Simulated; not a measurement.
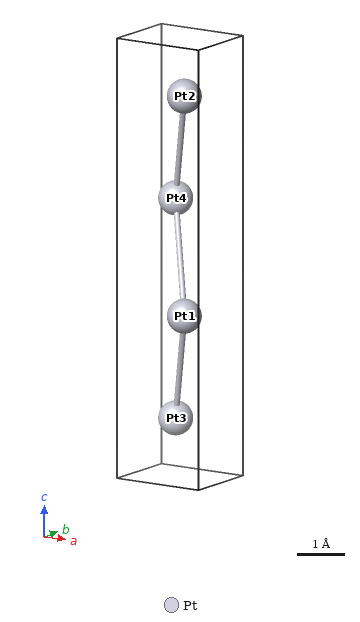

**Figure 1.** The structure (ball-and-stick view of the cell of the calculation, seen slightly off an axis; atoms are numbered from 1 in the order of the input). Near neighbours in the crystal (not all of them lie inside the picture): Pt has 12 Pt at 2.76 to 2.93 Å.

## Mending a single-point calculation on Pt

System: Pt (4 atoms in the cell).
Method of the first run: DFT, pbe96, plane waves, PAW, PAW set soft_1.

The structure derives from a Materials Project entry. Text and figures count atoms from 1; the logs count them from 0 in places.

**The input, the first run**
```yaml
crystal:
  lattice:
    - [2.7585277425, 0.0, 0.0]
    - [-1.3792638713, 2.3889551021, 0.0]
    - [0.0, 0.0, 9.5613355052]
  atoms:
    - { symbol: Pt, position: [0.6440821557, 0.3333333333, 0.375] }
    - { symbol: Pt, position: [0.6440821557, 0.3333333333, 0.875] }
    - { symbol: Pt, position: [0.3559178443, 0.6666666667, 0.125] }
    - { symbol: Pt, position: [0.3559178443, 0.6666666667, 0.625] }
basis:
  ecutwfc: 420
kpoints:
  mp_grid: { grid: [18, 18, 6] }
hamiltonian:
  xc: pbe96
  pseudopotentials: { kind: paw, paw: { folder: soft_1 } }
scf:
  occupations: { method: gaussian, width: 0.15 }
  max_iter: 50
output:
  forces: true
  eigenvalues: true
  stress: true
```

Launched with:
```bash
dft run input.yaml --threads 4 --pin off --max-ram 8192MiB --backend cpu --events-out ev --progress --plain --runs-dir out
```

Hardware: 4 threads of Arm Neoverse N1, 98 GiB of memory available, shared host.

**Output (the first run)**
```
Error: YAML parse error: error: line 16 column 7: hamiltonian.xc: unknown variant `pbe96`, expected one of `lda`, `lda-pw`, `pw92`, `pbe`, `pbesol`, `rpbe`, `revpbe`, `blyp`, `pbe0`, `revpbe0`, `b3lyp`, `b3lyp5`, `hse06`, `wpbeh`, `hiss`, `lc_wpbe`, `cam_b3lyp`, `hf`, `r2scan`, `r2scanh`, `r2scan0`, `r2scan50`
  --> <input>:16:7
   |
14 |   mp_grid: { grid: [18, 18, 6] }
15 | hamiltonian:
16 |   xc: pbe96
   |       ^ hamiltonian.xc: unknown variant `pbe96`, expected one of `lda`, `lda-pw`, `pw92`, `pbe`, `pbesol`, `rpbe`, `revpbe`, `blyp`, `pbe0`, `revpbe0`, `b3lyp`, `b3lyp5`, `hse06`, `wpbeh`, `hiss`, `lc_wpbe`, `cam_b3lyp`, `hf`, `r2scan`, `r2scanh`, `r2scan0`, `r2scan50`
17 |   pseudopotentials: { kind: paw, paw: { folder: soft_1 } }
18 | scf:
   |
```

What went wrong, and how is the input to be mended?

This input holds a deliberate fault: an unknown functional (`hamiltonian.xc`). The program refused the input: “YAML parse error: error: line 16 column 7: hamiltonian.xc: unknown variant `pbe96`, expected one of `lda`, `lda-pw`, `pw92`, `pbe`, `pbesol`, `rpbe`, `revpbe`, `blyp`, `pbe0`, `revpbe0`, `b3lyp`, `b3lyp5`, `hse06`, `wpbeh`, `hiss`, `lc_wpbe`, `cam_b3lyp`, `hf`, `r2scan`, `r2scanh`, `r2scan0`, `r2scan50` --> …”

A run of the same system that converges differs from this input as follows (lines with − go, lines with + come):
```diff
-  xc: pbe96
+  xc: pbe
-  max_iter: 50
```

**Output, shortened to warnings, some set-up lines, iterations and results (the second run)**
```
Basis set: ecut = 420 eV, 1201 PW (Γ), exchange–correlation on 40×40×128 points (8 copies of the dense FFT grid, shifted against one another)
Symmetry: 8 space group operations
k-points: 656 of 1944
Initial density: superposition of atomic densities (chi_scale 0.1, normalization cell)
[...]
SCF iter   1: F=—  HF=-50100.007152 eV  |F-HF|=—  |Δ(HF+E_count)|=         —  Δρ=8.50e-2  dr2=4.40e0  ethr=3.10e-3  ⟨swp⟩=5.6  Hψ=92158  notcnv=0  defer=15
SCF iter   2: F=—  HF=-50098.985948 eV  |F-HF|=—  |Δ(HF+E_count)|=    1.02e0  Δρ=4.47e-2  dr2=1.20e0  ethr=3.10e-3  ⟨swp⟩=2.9  Hψ=50215  notcnv=0  defer=1417
SCF iter   3: F=—  HF=-50098.643961 eV  |F-HF|=—  |Δ(HF+E_count)|=   3.42e-1  Δρ=6.56e-3  dr2=1.40e-2  ethr=1.67e-3  ⟨swp⟩=2.0  Hψ=43721  notcnv=0  defer=1417
SCF iter   4: F=—  HF=-50098.645713 eV  |F-HF|=—  |Δ(HF+E_count)|=   1.75e-3  Δρ=1.07e-3  dr2=6.96e-4  ethr=1.95e-5  ⟨swp⟩=2.0  Hψ=46604  notcnv=0  defer=1393
SCF iter   5: F=—  HF=-50098.645787 eV  |F-HF|=—  |Δ(HF+E_count)|=   7.35e-5  Δρ=3.36e-4  dr2=5.16e-5  ethr=9.67e-7  ⟨swp⟩=2.1  Hψ=40554  notcnv=0  defer=1393
SCF iter   6: F=—  HF=-50098.645725 eV  |F-HF|=—  |Δ(HF+E_count)|=   6.20e-5  Δρ=5.82e-5  dr2=1.54e-6  ethr=7.17e-8  ⟨swp⟩=2.7  Hψ=53119  notcnv=0  defer=1393
SCF iter   7: F=-50098.645725 eV  HF=-50098.645725 eV  |F-HF|=1.28e-8  |Δ(HF+E_count)|=   3.02e-7  Δρ=1.21e-5  dr2=6.17e-8  ethr=1.39e-10  ⟨swp⟩=8.9  Hψ=114648  notcnv=0
SCF 1 converged in 7 iterations: F = -50098.645725 eV  dr2 = 6.17e-8
SCF converged after 7 iterations
Free energy (F): -50098.645725 eV
Harris-Foulkes:  -50098.645725 eV  (|F-HF|=1.28e-8)
Internal energy: -50098.567345 eV  (E = F + TS)
E sigma→0 (E₀):  -50098.606535 eV
Entropy (-TS):   -0.078380 eV (-19.595 meV/atom)
Fermi energy:    22.053975 eV
--- Per-component energies (eV) ---
  E_band       = -594.407732
  E_kinetic    = 2384.715849
  E_local      = -5940.937959  (includes V_loc(G=0)·N_el)
  E_nonlocal   = 814.975743
  E_hartree    = 2249.980849
  E_xc         = -928.155756
  E_vxc        = -1083.975612  (∫ρ·V_xc dr)
  E_paw        = -37934.906095  (= ΣΔE_a)
  E_vpaw       = -1269.143648  (= ΣTr[D̂ρ^β])
  E_aug_tail   = 0.004539  (compensation charges beyond the density's cutoff)
  E_ewald      = -10744.244513
  E_smearing   = -0.078380  (= −TS)
  E_closure    = 0.000000  (closes the sum)
  Σ components = -50098.645725   (vs F -50098.645725, Δ=0.00e0)
--- Forces (eV/Å), atoms counted from 1 ---
  atom   1  Pt    -0.01874006    -0.04435156    -0.00000000
  atom   2  Pt    -0.01874006    -0.04435156    -0.00000000
  atom   3  Pt     0.01874006     0.04435156     0.00000000
  atom   4  Pt     0.01874006     0.04435156     0.00000000
  max |Σ_I F_I| component: 3.47e-18 eV/Å
--- Stress (GPa, compression-positive) ---
        0.468575      -0.339870       0.000000
       -0.339870       0.014458       0.000000
        0.000000       0.000000       0.203335
  P = ⅓ Tr σ = 0.2288 GPa (2.288 kbar)
```

**The two runs side by side**

| quantity | the first run | the second run |
| --- | --- | --- |
| outcome | refused | converged |
| free energy per atom (eV) | – | −12524.6614 |
| gap on the mesh (eV) | – | 0.00 |
| pressure (GPa) | – | 0.23 |
| volume per atom (Å³) | – | 15.75 |
| largest force (eV/Å) | – | 0.048 |
| SCF iterations | – | 7 |
| irreducible k-points | – | 656 |
| plane waves at Γ | – | 1201 |

Notes on the second run: Spin–orbit coupling is left out, which matters for Pt.
